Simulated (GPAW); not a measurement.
# Momentum dependence of losses in GaN

GaN in the hexagonal space group P6₃mc; a = 3.180 Å and c = 5.166 Å. GPAW computed the loss function with LDA in the random-phase approximation, with local fields, on 12 × 12 × 6 k-points and with Lorentzian lines of 0.30 eV full width. Each curve belongs to one momentum that the fast electron hands over, and is widened by a Gaussian of 0.8 eV, much as a spectrometer would do.

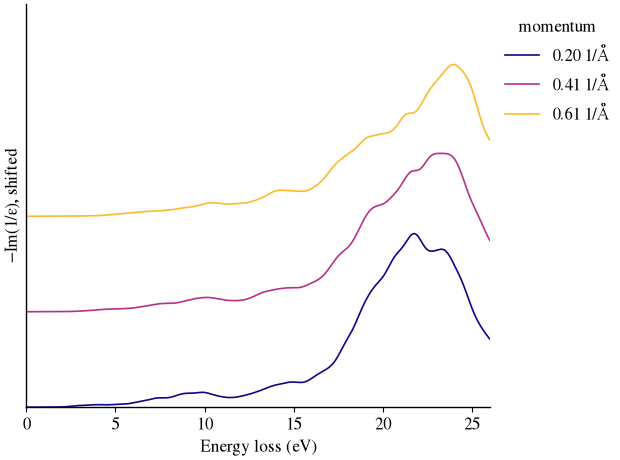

| momentum (1/Å) | highest point (eV) | its height |
| --- | --- | --- |
| 0.20 | 21.8 | 2.72 |
| 0.41 | 23.2 | 2.48 |
| 0.61 | 24.0 | 2.38 |

The highest point moves up with momentum, from 21.8 to 24.0 eV. Such a step can come from weight that passes from one maximum to another, rather than from one excitation that shifts. The momentum points along the main axis.

Small ripples in the curves can come from the mesh.

Wall times in the study that this comes from, which may hold more runs than are used here (GPAW, LDA, GaN, 4 atoms, cutoff 450 eV), all on 1 thread of Arm Neoverse V2, shared host:

| run | k-mesh | local-field cutoff | wall time |
| --- | --- | --- | --- |
| SCF | 9×9×5 | – | 8.7 s |
| states at fixed density | 12×12×6 | – | 48 s |
| loss spectrum | 12×12×6 | 50 eV | 11 s |

Each time is that of one step. Some steps read the files of earlier runs, which need not all be listed here.
